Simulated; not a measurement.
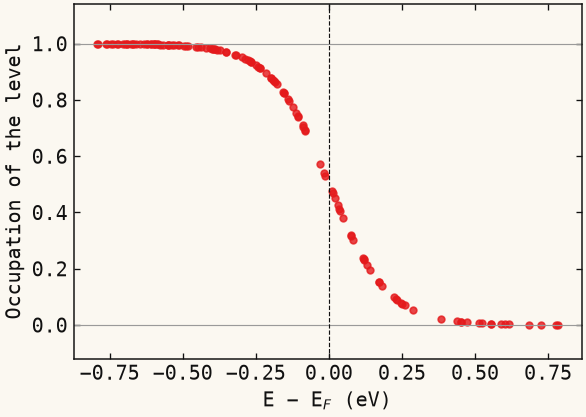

Occupations of the one-electron levels of the k mesh against their energy, from a run on TaW, space group Cmmm, 2 atoms in the cell, with the program.

### Name the smearing function and its width.

Fermi-Dirac smearing with a width of 0.1 eV. The occupations stay between 0 and 1 and have long exponential tails; the slope at the Fermi level is 1/(4 × width).

Timing: the run behind this (2 atoms in its input) took 20 s of wall time on one thread of Arm Neoverse V2. The host was shared with other jobs. The program was a development build.
